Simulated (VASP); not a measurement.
# PbSe (Clausthalite): structure and properties in VASP

What structure does PbSe (Clausthalite) take at this level, and what are its properties? The steps: relaxing cell and atoms (PBE + D3(BJ)), density, ELF and potential (PBE + D3(BJ)), bands along the symmetry lines (PBE + D3(BJ)), density of states (PBE + D3(BJ)), vibrations at Γ (PBE + D3(BJ)), optical spectrum (PBE + D3(BJ)) and ionic relaxation at fixed cell (PBE + D3(BJ)), changed input. The start is a cell from a database of measured crystal structures.

Method: PBE with D3(BJ); plane waves and PAW (Pb_d, Se), in VASP 6.6.1.

## 1. Starting point

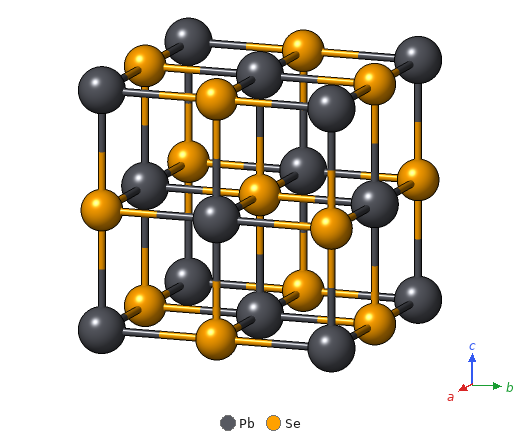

Start, viewed slightly off an axis; lead dark grey, selenium orange. This picture shows the conventional cell, with its axes. Some periodic images of atoms are drawn too.

As a file:

```
Pb Se
1.0
     0.00000    3.06065    3.06065
     3.06065    0.00000    3.06065
     3.06065    3.06065    0.00000
Pb Se
1 1
Direct
  0.00000 0.00000 0.00000
  0.50000 0.50000 0.50000
```

## 2. Relaxing cell and atoms (PBE + D3(BJ))

Properties are meant for the cell that this level of theory prefers, so cell and atoms are relaxed first (ISIF = 3) until forces and stress are small; EDIFFG sets the threshold. PBE, the usual starting point, adds the gradient of the density. A dispersion term adds the long-range attraction that semilocal functionals lack. D3 with Becke-Johnson damping keeps a finite attraction at short range.

The input, INCAR:

```
SYSTEM = PbSe
PREC = Accurate
ENCUT = 400
EDIFF = 1E-06
NELM = 100
ISMEAR = 0
SIGMA = 0.05
LREAL = .FALSE.
ALGO = Normal
GGA = PE
IVDW = 12
NBANDS = 16
LORBIT = 11
LWAVE = .FALSE.
LCHARG = .FALSE.
KPAR = 2
IBRION = 2
NSW = 60
ISIF = 3
EDIFFG = -0.01
```

The input, POSCAR:

```
PbSe
1.0
    0.0000000000      3.0606500000      3.0606500000
    3.0606500000      0.0000000000      3.0606500000
    3.0606500000      3.0606500000      0.0000000000
Pb Se
1 1
Direct
    0.0000000000      0.0000000000      0.0000000000
    0.5000000000      0.5000000000      0.5000000000
```

The input, KPOINTS:

```
Automatic mesh
0
Gamma
6 6 6
0 0 0
```

Potentials, in the order of the species: Pb_d and Se (PBE family, release 64).

Command:

```
> mpirun -np 2 vasp_std
```

The program printed:

```text
[banner, memory and clock lines left out]
running    2 mpi-ranks, on    1 nodes
 distrk:  each k-point on    1 cores,    2 groups
 distr:  one band on    1 cores,    1 groups

 POSCAR found type information on POSCAR PbSe
 POSCAR found :  2 types and       2 ions
 LDA part: xc-table for (Slater+PW92), standard interpolation
 POSCAR, INCAR and KPOINTS ok, starting setup
 FFT: planning ... GRIDC
 FFT: planning ... GRID_SOFT
 FFT: planning ... GRID
 WAVECAR not read
 entering main loop
       N       E                     dE             d eps       ncg     rms          rms(c)
DAV:   1     0.144118071774E+03    0.14412E+03   -0.81507E+03   512   0.106E+03
DAV:   2     0.185572582589E+01   -0.14226E+03   -0.13753E+03   536   0.294E+02
DAV:   3    -0.827298656667E+01   -0.10129E+02   -0.10101E+02   696   0.837E+01
DAV:   4    -0.846089405765E+01   -0.18791E+00   -0.18788E+00   608   0.140E+01
DAV:   5    -0.846749638843E+01   -0.66023E-02   -0.66021E-02   736   0.233E+00    0.278E+00
DAV:   6    -0.818283434477E+01    0.28466E+00   -0.74000E-01   744   0.606E+00    0.157E+00
DAV:   7    -0.817824059270E+01    0.45938E-02   -0.12386E-01   672   0.176E+00    0.871E-01
DAV:   8    -0.818163501274E+01   -0.33944E-02   -0.14170E-02   624   0.134E+00    0.180E-01
DAV:   9    -0.818109107124E+01    0.54394E-03   -0.30282E-03   776   0.551E-01    0.511E-02
DAV:  10    -0.818117213285E+01   -0.81062E-04   -0.22587E-04   632   0.935E-02    0.182E-02
DAV:  11    -0.818117866173E+01   -0.65289E-05   -0.46956E-05   656   0.732E-02    0.609E-03
DAV:  12    -0.818117884618E+01   -0.18445E-06   -0.27022E-06   648   0.131E-02
   1 F= -.89177640E+01 E0= -.89177639E+01  d E =-.891776E+01
 curvature:   0.00 expect dE= 0.000E+00 dE for cont linesearch  0.000E+00
 trial: gam= 0.00000 g(F)=  0.179E-60 g(S)=  0.523E-03 ort = 0.000E+00 (trialstep = 0.100E+01)
 search vector abs. value=  0.523E-03
 bond charge predicted
       N       E                     dE             d eps       ncg     rms          rms(c)
DAV:   1    -0.819282036234E+01   -0.11642E-01   -0.21026E-01   624   0.761E+00    0.443E-01
DAV:   2    -0.818697919436E+01    0.58412E-02   -0.11244E-02   672   0.180E+00    0.165E-01
DAV:   3    -0.818597200165E+01    0.10072E-02   -0.42502E-03   656   0.103E+00    0.307E-02
DAV:   4    -0.818597471280E+01   -0.27112E-05   -0.10066E-04   536   0.101E-01    0.111E-02
DAV:   5    -0.818597245193E+01    0.22609E-05   -0.16229E-05   704   0.566E-02    0.487E-03
DAV:   6    -0.818597246525E+01   -0.13323E-07   -0.13773E-06   352   0.207E-02
   2 F= -.89179358E+01 E0= -.89179357E+01  d E =-.171704E-03
 trial-energy change:   -0.000172  1 .order   -0.000176   -0.000523    0.000171
 step:   0.7532(harm=  0.7532)  dis= 0.00000  next Energy=    -8.917961 (dE=-0.197E-03)
 bond charge predicted
       N       E                     dE             d eps       ncg     rms          rms(c)
DAV:   1    -0.818527824346E+01    0.69421E-03   -0.12777E-02   632   0.186E+00    0.110E-01
DAV:   2    -0.818491718602E+01    0.36106E-03   -0.68912E-04   680   0.447E-01    0.406E-02
DAV:   3    -0.818485695732E+01    0.60229E-04   -0.25814E-04   640   0.253E-01    0.768E-03
DAV:   4    -0.818485954908E+01   -0.25918E-05   -0.62657E-06   552   0.248E-02    0.272E-03
DAV:   5    -0.818486025046E+01   -0.70138E-06   -0.74988E-07   296   0.131E-02
   3 F= -.89179598E+01 E0= -.89179598E+01  d E =-.195790E-03
 curvature:  -0.38 expect dE=-0.459E-09 dE for cont linesearch -0.459E-09
 trial: gam= 0.00000 g(F)=  0.978E-61 g(S)=  0.122E-08 ort =-0.798E-06 (trialstep = 0.951E+00)
 search vector abs. value=  0.132E-08
 reached required accuracy - stopping structural energy minimisation
```

It took 8.4 s on 2 MPI ranks of Intel Xeon 6975P-C (Granite Rapids), shared host; peak memory 0.31 GiB.

Lines that name or quote the potential files are left out of all logs, and their timing lines are given in words.

From OUTCAR (step 2):

```text
ion  position               nearest neighbor table
   1  0.000  0.000  0.000-   2 3.06   2 3.06   2 3.06   2 3.06   2 3.06   2 3.06
   2  0.500  0.500  0.500-   1 3.06   1 3.06   1 3.06   1 3.06   1 3.06   1 3.06

  LATTYP: Found a face centered cubic cell.
 ALAT       =     6.1213000000

 Subroutine GETGRP returns: Found 48 space group operations
 (whereof 48 operations were pure point group operations)

The static configuration has the point symmetry O_h .

 Found     16 irreducible k-points:

   k-points           NKPTS =     16   k-points in BZ     NKDIM =     16   number of bands    NBANDS=     16

   dimension x,y,z NGX =    28 NGY =   28 NGZ =   28
   dimension x,y,z NGXF=    56 NGYF=   56 NGZF=   56

   ENCUT  =  400.0 eV  29.40 Ry    5.42 a.u.   7.06  7.06  7.06*2*pi/ulx,y,z

   NELECT =      20.0000    total number of electrons

 k-points in reciprocal lattice and weights: Automatic mesh
   0.00000000  0.00000000  0.00000000       0.005
   0.16666667  0.00000000  0.00000000       0.037
   0.33333333  0.00000000  0.00000000       0.037
   0.50000000  0.00000000  0.00000000       0.019
   0.16666667  0.16666667  0.00000000       0.028
   0.33333333  0.16666667  0.00000000       0.111
   0.50000000  0.16666667  0.00000000       0.111
  -0.33333333  0.16666667  0.00000000       0.111
  -0.16666667  0.16666667  0.00000000       0.056
[...]
-0.33333333  0.33333333  0.16666667       0.111
  -0.33333333  0.50000000  0.16666667       0.056

 Edisp (eV)   -0.73196

 average (electrostatic) potential at core
       1 -92.3666       2 -52.9322

 E-fermi :   5.1605

 k-point     1 :       0.0000    0.0000    0.0000
  band No.  band energies     occupation
    ...
      6      -8.5458      2.00000
      7      -1.3007      2.00000
      8       3.1519      2.00000
      9       3.1519      2.00000
     10       3.1519      2.00000
     11       9.7129      0.00000
     12       9.7129      0.00000
     13       9.7129      0.00000
     14      11.5369      0.00000
     15      11.5369      0.00000
    ...

 k-point     2 :       0.1667    0.0000    0.0000
  band No.  band energies     occupation
    ...
      6      -8.3404      2.00000
      7      -1.9480      2.00000
      8       3.2241      2.00000
      9       3.2241      2.00000
     10       3.5952      2.00000
     11       8.1410      0.00000
     12       8.6700      0.00000
     13       8.6700      0.00000
     14      11.3408      0.00000
     15      12.1127      0.00000
    ...

 k-point     3 :       0.3333    0.0000    0.0000
  band No.  band energies     occupation
    ...
      6      -7.8318      2.00000
      7      -3.1406      2.00000
      8       3.4191      2.00000
      9       3.4191      2.00000
     10       4.3426      2.00000
     11       6.3577      0.00000
     12       7.2984      0.00000
     13       7.2984      0.00000
     14      12.1041      0.00000
     15      13.5618      0.00000
    ...

 Edisp (eV)   -0.73310

  Total      -0.00013    -0.00013    -0.00013     0.00000    -0.00000    -0.00000
  in kB      -0.00361    -0.00361    -0.00361     0.00000    -0.00000    -0.00000
  external pressure =       -0.00 kB  Pullay stress =        0.00 kB

  energy-cutoff  :      400.00
  volume of cell :       57.61
      direct lattice vectors                 reciprocal lattice vectors
     0.000000000  3.065375598  3.065375598    -0.163112149  0.163112149  0.163112149
     3.065375598  0.000000000  3.065375598     0.163112149 -0.163112149  0.163112149
     3.065375598  3.065375598  0.000000000     0.163112149  0.163112149 -0.163112149

 POSITION                                       TOTAL-FORCE (eV/Angst)
 -----------------------------------------------------------------------------------
      0.00000      0.00000      0.00000         0.000000      0.000000      0.000000
      3.06538      3.06538      3.06538        -0.000000     -0.000000     -0.000000
 -----------------------------------------------------------------------------------
    total drift:                                0.000000      0.000000      0.000000

  FREE ENERGIE OF THE ION-ELECTRON SYSTEM (eV)
  ---------------------------------------------------
  free  energy   TOTEN  =        -8.9179598374 eV

  energy  without entropy=       -8.9179597571  energy(sigma->0) =       -8.91795980

 reached required accuracy - stopping structural energy minimisation

 total charge
# of ion       s       p       d       tot
------------------------------------------
    1        1.476   0.534   9.840  11.851
    2        1.467   2.333   0.017   3.817
--------------------------------------------------
tot          2.944   2.867   9.857  15.668

[... 3 further parts left out ...]
```

The gap is read on the k-mesh alone, so it is an upper bound where the band edges lie off the mesh. The run keeps the 48 symmetry operations of its start, so it cannot find a distortion of lower symmetry.

Relaxation path:

```
step  energy less that of the first step (eV)  largest force (eV/Å)  pressure (GPa)  volume (Å³)
   1                                   0.0000                0.0000            0.24        57.34
   2                                  -0.0002                0.0000           -0.08        57.70
   3                                  -0.0002                0.0000            0.00        57.61
```

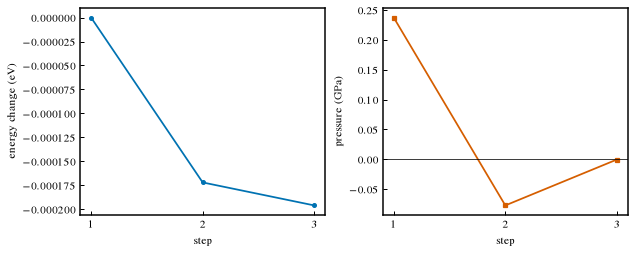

Energy and pressure along the relaxation.

```
conventional cell, symmetrised  before  after  change
                         a (Å)   6.121  6.131  +0.2 %
                         b (Å)   6.121  6.131  +0.2 %
                         c (Å)   6.121  6.131  +0.2 %
              volume (Å³/atom)   28.67  28.80  +0.5 %
```

Final coordinates:

```cif
data_structure
_symmetry_space_group_name_H-M 'P 1'
_symmetry_Int_Tables_number 1
_cell_length_a 4.3351
_cell_length_b 4.3351
_cell_length_c 4.3351
_cell_angle_alpha 60.000
_cell_angle_beta 60.000
_cell_angle_gamma 60.000
_cell_volume 57.61
loop_
_atom_site_label
_atom_site_type_symbol
_atom_site_fract_x
_atom_site_fract_y
_atom_site_fract_z
_atom_site_occupancy
Pb1 Pb 0.00000 0.00000 0.00000 1
Se2 Se 0.50000 0.50000 0.50000 1
```

This step gave:

```
electrons                       : 20
bands                           : 16
irreducible k-points            : 16
symmetry operations             : 48
free energy (TOTEN)             : -8.918 eV
Fermi energy                    : 5.160 eV
pressure                        : -3.61e-4 GPa
metallic                        : no
valence top at k                : 0.5, 0, 0
conduction bottom at k          : 0.5, 0, 0
least direct gap at k           : 0.5, 0, 0
SCF cycles over all ionic steps : 23
gap on the k-mesh               : 0.3078 eV
least direct gap on the k-mesh  : 0.3078 eV
```

It ends with forces that vanish by symmetry and a pressure of 0.00 GPa. The volume lies +0.5 % from that of the database's start.

## 3. Density, ELF and potential (PBE + D3(BJ))

The relaxed cell gets a fresh self-consistent run, on a basis set for its own volume, to fix the density and to check the remaining stress.

Edit INCAR of step 2 so:

```diff
@@ -14,7 +14,5 @@
 LWAVE = .FALSE.
-LCHARG = .FALSE.
-KPAR = 2
-IBRION = 2
-NSW = 60
-ISIF = 3
-EDIFFG = -0.01
+LCHARG = .TRUE.
+ISIF = 2
+LELF = .TRUE.
+LVHAR = .TRUE.
```

The input, POSCAR:

```
PbSe
1.0
    0.0000000000      3.0653755979      3.0653755979
    3.0653755979      0.0000000000      3.0653755979
    3.0653755979      3.0653755979      0.0000000000
Pb Se
1 1
Direct
    0.0000000000      0.0000000000      0.0000000000
    0.5000000000      0.5000000000      0.5000000000
```

KPOINTS is that of step 2.

Command:

```
> mpirun -np 2 vasp_std
```

The program printed:

```text
[banner, memory and clock lines left out]
running    2 mpi-ranks, on    1 nodes
 distrk:  each k-point on    2 cores,    1 groups
 distr:  one band on    1 cores,    2 groups

 POSCAR found type information on POSCAR PbSe
 POSCAR found :  2 types and       2 ions
 LDA part: xc-table for (Slater+PW92), standard interpolation
 POSCAR, INCAR and KPOINTS ok, starting setup
 FFT: planning ... GRIDC
 FFT: planning ... GRID_SOFT
 FFT: planning ... GRID
 WAVECAR not read
 entering main loop
       N       E                     dE             d eps       ncg     rms          rms(c)
DAV:   1     0.143954296772E+03    0.14395E+03   -0.83057E+03   512   0.105E+03
DAV:   2     0.138279167524E+01   -0.14257E+03   -0.13848E+03   544   0.296E+02
DAV:   3    -0.827943946929E+01   -0.96622E+01   -0.96302E+01   704   0.827E+01
DAV:   4    -0.846876870791E+01   -0.18933E+00   -0.18928E+00   600   0.140E+01
DAV:   5    -0.847446717802E+01   -0.56985E-02   -0.56982E-02   728   0.214E+00    0.277E+00
DAV:   6    -0.818661225870E+01    0.28785E+00   -0.75253E-01   768   0.610E+00    0.157E+00
DAV:   7    -0.818196980791E+01    0.46425E-02   -0.12239E-01   656   0.174E+00    0.867E-01
DAV:   8    -0.818537621396E+01   -0.34064E-02   -0.13918E-02   624   0.133E+00    0.176E-01
DAV:   9    -0.818487205874E+01    0.50416E-03   -0.29503E-03   792   0.540E-01    0.522E-02
DAV:  10    -0.818495150352E+01   -0.79445E-04   -0.22259E-04   624   0.926E-02    0.180E-02
DAV:  11    -0.818495779826E+01   -0.62947E-05   -0.47523E-05   672   0.742E-02    0.666E-03
DAV:  12    -0.818495793073E+01   -0.13247E-06   -0.26210E-06   600   0.126E-02
   1 F= -.89180575E+01 E0= -.89180575E+01  d E =-.803934E-07
```

The job ended after 4.8 s (2 MPI ranks; peak memory 0.26 GiB).

Parts of OUTCAR (step 3):

```text
  LATTYP: Found a face centered cubic cell.
 ALAT       =     6.1307511958

The static configuration has the point symmetry O_h .

 Found     16 irreducible k-points:

   ENCUT  =  400.0 eV  29.40 Ry    5.42 a.u.   7.07  7.07  7.07*2*pi/ulx,y,z

   NELECT =      20.0000    total number of electrons

 E-fermi :   5.1603

 k-point     1 :       0.0000    0.0000    0.0000
  band No.  band energies     occupation
    ...
      6      -8.5460      2.00000
      7      -1.3009      2.00000
      8       3.1518      2.00000
      9       3.1518      2.00000
     10       3.1518      2.00000
     11       9.7128      0.00000
     12       9.7128      0.00000
     13       9.7128      0.00000
     14      11.5368      0.00000
     15      11.5368      0.00000
    ...

 k-point     2 :       0.1667    0.0000    0.0000
  band No.  band energies     occupation
    ...
      6      -8.3406      2.00000
      7      -1.9481      2.00000
      8       3.2240      2.00000
      9       3.2240      2.00000
     10       3.5951      2.00000
     11       8.1408      0.00000
     12       8.6700      0.00000
     13       8.6700      0.00000
     14      11.3404      0.00000
     15      12.1127      0.00000
    ...

 Edisp (eV)   -0.73310

  Total      -0.00173    -0.00173    -0.00173     0.00000     0.00000     0.00000
  in kB      -0.04821    -0.04821    -0.04821     0.00000     0.00000     0.00000
  external pressure =       -0.05 kB  Pullay stress =        0.00 kB

 POSITION                                       TOTAL-FORCE (eV/Angst)
 -----------------------------------------------------------------------------------
      0.00000      0.00000      0.00000        -0.000000      0.000000     -0.000000
      3.06538      3.06538      3.06538         0.000000     -0.000000      0.000000
 -----------------------------------------------------------------------------------
    total drift:                               -0.000000      0.000000      0.000000

  FREE ENERGIE OF THE ION-ELECTRON SYSTEM (eV)
  ---------------------------------------------------
  free  energy   TOTEN  =        -8.9180575176 eV

  energy  without entropy=       -8.9180574372  energy(sigma->0) =       -8.91805748

[... 6 parts as in an earlier step ...]

[... 6 further parts left out ...]
```

Numbers from this step:

```yaml
scf_cycles: 12
pressure: -0.004821 GPa
```

Valence electrons inside each PAW sphere by angular momentum. Sphere charges, by row:

```
atom  s (e)  p (e)  d (e)  tot (e)
 Pb1  1.476  0.534   9.84    11.85
 Se2  1.467  2.333  0.017    3.817
```

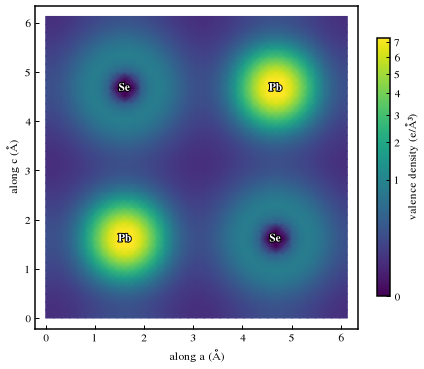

Valence density in the ac plane of the conventional cell at fractional y = 0.000, with atoms of Pb and Se within 0.2 Å of it. It is the smooth field of the valence electrons, not physical close to the nuclei. The map starts off the cell's origin, so that atoms lie inside it. The colour scale is stretched toward low values.

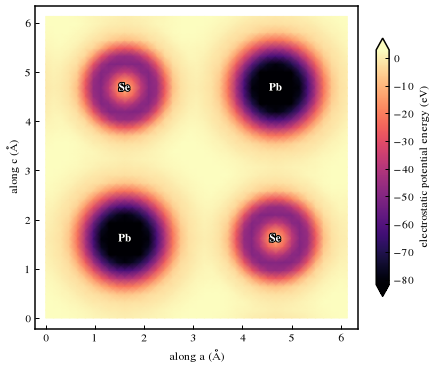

Electrostatic potential energy in the ac plane of the conventional cell at fractional y = 0.000, with atoms of Pb and Se within 0.2 Å of it. With pseudopotentials it is smooth inside the atoms' cores, unlike the true potential. The map starts off the cell's origin, so that atoms lie inside it.

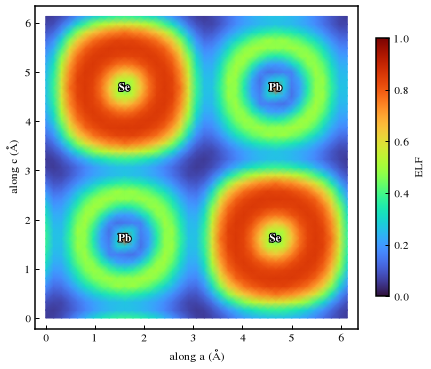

ELF in the ac plane of the conventional cell at fractional y = 0.000, with atoms of Pb and Se within 0.2 Å of it. It is the smooth field of the valence electrons, not physical close to the nuclei. The map starts off the cell's origin, so that atoms lie inside it.

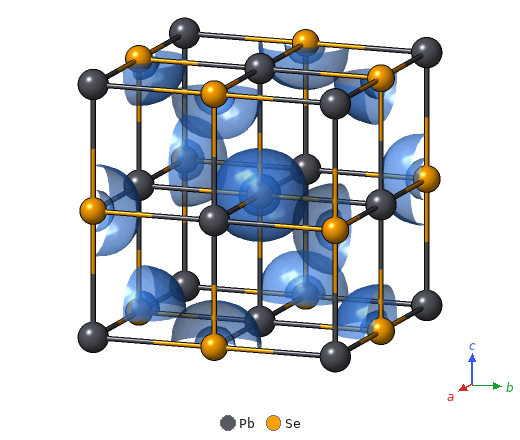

Surface of ELF = 0.78.

In this run the pressure is 0.00 GPa, small enough to go on.

(Continued in part 2 of 3.)

[Lines on the potential files, build, host, timing and source positions are cut from VASP's logs without a mark.]

[Logs are printed without paths, hosts, clocks, repeated set-up lines and the standing remarks that a program may print on its own settings, such as how far it seeks lower states.]

[Hosts, paths, dates, database ids (printed as entryN), source tags and the programs' standing remarks are cut or masked in the printed files.]

[A measured line is paired with the nearest computed mode of its activity, which favours agreement.]

[In band tables of VASP the shares of atoms and orbitals are scaled to a sum of 1 inside the atoms' spheres.]
